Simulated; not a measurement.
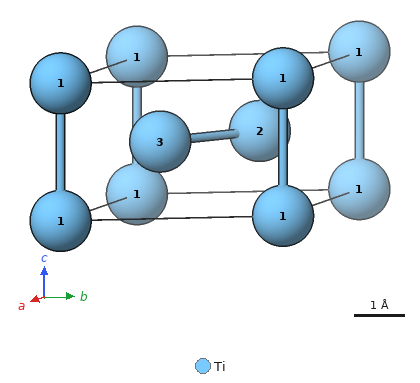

*The structure (ball-and-stick view of the cell of the calculation, seen slightly off an axis; atoms are numbered from 1 in the order of the input).*

Single-point calculation of Ti

System: Ti (P6/mmm, 3 atoms in the cell).
Method: DFT PBEsol, scalar-relativistic, plane waves, PAW, no spin polarisation.

The structure derives from an entry of the Crystallography Open Database. Figures and captions count atoms from 1; the log counts them from 0 in places.

**Input file**
```yaml
crystal:
  lattice:
    - [4.6, 0.0, 0.0]
    - [-2.3, 3.9837168574, 0.0]
    - [0.0, 0.0, 2.82]
  atoms:
    - { symbol: Ti, position: [0.0, 0.0, 0.0] }
    - { symbol: Ti, position: [0.3333333333, 0.6666666667, 0.5] }
    - { symbol: Ti, position: [0.6666666667, 0.3333333333, 0.5] }
basis:
  ecutwfc: 420
kpoints:
  mp_grid: { grid: [6, 6, 6] }
hamiltonian:
  xc: pbesol
scf:
  occupations: { method: gaussian, width: 0.1 }
output:
  forces: true
  stress: true
  eigenvalues: true
```

Machine: 1 thread of AMD EPYC (Zen 5), 128 GiB of memory available, shared host.

Command:
```bash
dft run input.yaml --threads 1 --pin off --max-ram 2560MiB --backend cpu --events-out ev --progress --plain --runs-dir out
```

**Log**
```
Engine: dft, x86_64-unknown-linux-gnu
Pseudopotentials: kind: paw
Pseudopotential: Ti, paw, valence charge 12, recommended cutoff 420 eV (normal), Ti.paw
Functional definition: PBEsol
  exchange = pbesol_x
  correlation = pbesol_c
Crystal: 3 atoms, lattice volume = 51.677 Å³
Basis set: ecut = 420 eV, 987 PW (Γ), exchange–correlation on 64×64×40 points (8 copies of the dense FFT grid, shifted against one another)
Bands: 22, of which v1, the nominal top of the filled ones, is band 18 counted from 1 (17 counted from 0)
Symmetry: 24 space group operations
Space group: P6/mmm (ITA 191), of the structure as read, at distance tolerance 3.7e-5 Å
k-points: 28 of 216
Non-local potential: Ti, projectors of the file, l = 0: 3, l = 1: 2, l = 2: 3, l = 3: 1
PAW form: soft (Blöchl's): semilocal exchange-correlation on the pseudo side does not see the compensation charge
PAW frozen core: Ti, regenerated for the run's functional, and the local potential with it (the file was generated under x = pbe(κ = 0.804, μ = 0.2195149727645171), c = pbe(β = 0.06672455060314922))
PAW one-centre angular grid: Ti, 590 points (default); XC on 64 Gauss nodes
Initial density: superposition of atomic densities (neutral atoms: chi_scale 0, normalization atom), corrected by the library's trained network
Initial wavefunctions: pseudopotential atomic-orbital guess
Functional: x = pbesol(κ = 0.804, μ = 0.12345679012345678), c = pbesol(β = 0.046)
SCF iter   1: F=—  HF=-7421.728665 eV  |F-HF|=—  |Δ(HF+E_count)|=         —  Δρ=1.37e-2  dr2=1.19e-1  ethr=1.77e-3  ⟨swp⟩=4.0  Hψ=2131  notcnv=0
preconditioner: auto → none  [insulator: Δε(μ)=0.107 eV  Ē_g=2.473 eV  σ=0.100 eV  W_gap=0.53  n_scr=8 (ndim 8)  ℏωp=17.9 eV  f_vac=0.000  D(μ)=2.29/eV (n_scr^D=26)  ε∞_Penn≈53.3]
SCF iter   2: F=—  HF=-7421.703380 eV  |F-HF|=—  |Δ(HF+E_count)|=   2.53e-2  Δρ=2.92e-3  dr2=5.89e-3  ethr=3.31e-4  ⟨swp⟩=2.0  Hψ=1094  notcnv=0
SCF iter   3: F=—  HF=-7421.702877 eV  |F-HF|=—  |Δ(HF+E_count)|=   5.03e-4  Δρ=7.62e-4  dr2=2.68e-4  ethr=1.64e-5  ⟨swp⟩=2.0  Hψ=712  notcnv=0
SCF iter   4: F=—  HF=-7421.702887 eV  |F-HF|=—  |Δ(HF+E_count)|=   9.28e-6  Δρ=2.02e-4  dr2=7.96e-6  ethr=7.43e-7  ⟨swp⟩=2.0  Hψ=691  notcnv=0
SCF iter   5: F=—  HF=-7421.702831 eV  |F-HF|=—  |Δ(HF+E_count)|=   5.53e-5  Δρ=4.21e-5  dr2=1.74e-6  ethr=2.21e-8  ⟨swp⟩=2.3  Hψ=907  notcnv=0
SCF iter   6: F=-7421.702831 eV  HF=-7421.702831 eV  |F-HF|=1.76e-10  |Δ(HF+E_count)|=   9.74e-8  Δρ=7.40e-6  dr2=1.24e-8  ethr=2.78e-10  ⟨swp⟩=3.1  Hψ=2058  notcnv=0
SCF 1 converged in 6 iterations: F = -7421.702831 eV  dr2 = 1.24e-8
  greatest PAW one-centre occupation: 0.999 electrons in one spin orbital (limit 2), on the Ti atom at site 0 (counted from 0), in its partial waves of l = 0
SCF converged after 6 iterations
Free energy (F): -7421.702831 eV
Harris-Foulkes:  -7421.702831 eV  (|F-HF|=1.76e-10)
Internal energy: -7421.689512 eV  (E = F + TS)
E sigma→0 (E₀):  -7421.696172 eV
Entropy (-TS):   -0.013319 eV (-4.440 meV/atom)
Fermi energy:    13.222613 eV
--- Per-component energies (eV) ---
  E_band       = -470.355366
  E_kinetic    = 816.409571
  E_local      = -2434.303115  (includes V_loc(G=0)·N_el)
  E_nonlocal   = 28.122409
  E_hartree    = 997.534675
  E_xc         = -289.911008
  E_vxc        = -364.260576  (∫ρ·V_xc dr)
  E_paw        = -3067.400896  (= ΣΔE_a)
  E_vpaw       = -511.391265  (= ΣTr[D̂ρ^β])
  E_aug_tail   = 0.000347  (compensation charges beyond the density's cutoff)
  E_ewald      = -3472.559648
  E_core_change = 0.418153  (= ΣΔE_core)
  E_smearing   = -0.013319  (= −TS)
  E_closure    = -0.000000  (closes the sum)
  Σ components = -7421.702831   (vs F -7421.702831, Δ=0.00e0)
--- Forces (eV/Å), atoms counted from 1 ---
  atom   1  Ti    -0.00000000    -0.00000000     0.00000000
  atom   2  Ti    -0.00000000     0.00000000     0.00000000
  atom   3  Ti     0.00000000    -0.00000000     0.00000000
  max |Σ_I F_I| component: 2.11e-30 eV/Å
--- Stress (GPa, compression-positive) ---
       -5.355730      -0.000000       0.000000
       -0.000000      -5.355730       0.000000
        0.000000       0.000000      -3.678069
  P = ⅓ Tr σ = -4.7965 GPa (-47.965 kbar)
--- Band table (eV; the first three rows and the last of 28) ---
  k-point 0: bands = ["-43.3765", "-43.1144", "-42.9555", "-19.8026", "-19.8026", "-19.6862", "-19.6862", "-19.4049", "-19.2128", "-19.1343", "-19.1078", "-19.1078", "7.1879", "11.3275", "12.5356", "12.5356", "12.6359", "12.6359", "13.1719", "13.8720", "14.5305", "14.5305"]
  k-point 1: bands = ["-43.3589", "-43.1026", "-42.9415", "-19.7776", "-19.7776", "-19.6701", "-19.6701", "-19.5156", "-19.3459", "-19.2464", "-19.1089", "-19.1089", "7.8058", "11.7805", "12.1722", "12.1722", "12.3729", "12.3729", "13.9903", "14.4153", "14.4284", "14.4284"]
  k-point 2: bands = ["-43.3233", "-43.0790", "-42.9133", "-19.7283", "-19.7257", "-19.7257", "-19.6377", "-19.6377", "-19.6103", "-19.4662", "-19.1129", "-19.1129", "9.4073", "11.4992", "11.4992", "11.8850", "11.8850", "12.3012", "14.4538", "14.4538", "14.5260", "14.5260"]
  k-point 27: bands = ["-43.3051", "-42.9837", "-42.9837", "-19.9488", "-19.8067", "-19.8067", "-19.5673", "-19.5514", "-19.5514", "-19.3708", "-19.3708", "-19.0436", "10.6370", "11.8330", "11.8330", "12.1566", "12.1566", "12.3561", "13.9211", "13.9211", "14.0468", "14.0468"]
```

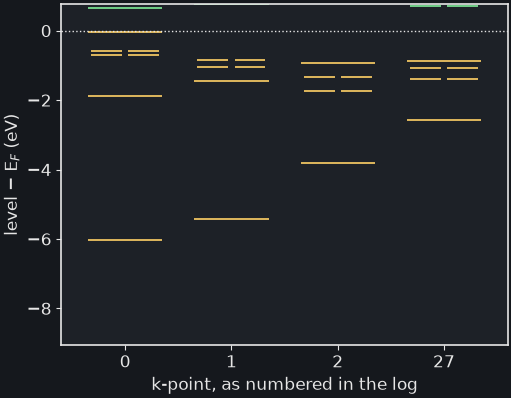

*Kohn–Sham levels near the Fermi level (dotted) at the few k-points that the log prints; levels within 0.02 eV of each other stand side by side.*

The system is metallic on the full mesh.

**Summary**

| quantity | value |
| --- | --- |
| outcome | converged |
| space group (tolerance 0.01 Å) | P6/mmm (191) |
| electrons treated | 36 |
| free energy | −7421.7028 eV |
| Fermi energy | 13.223 eV |
| gap on the k-point mesh | none (metallic) |
| pressure | −4.80 GPa |
| largest force (length of the vector) | under 0.001 eV/Å |
| wall time | 0.67 s |
| peak memory | 0.38 GiB |
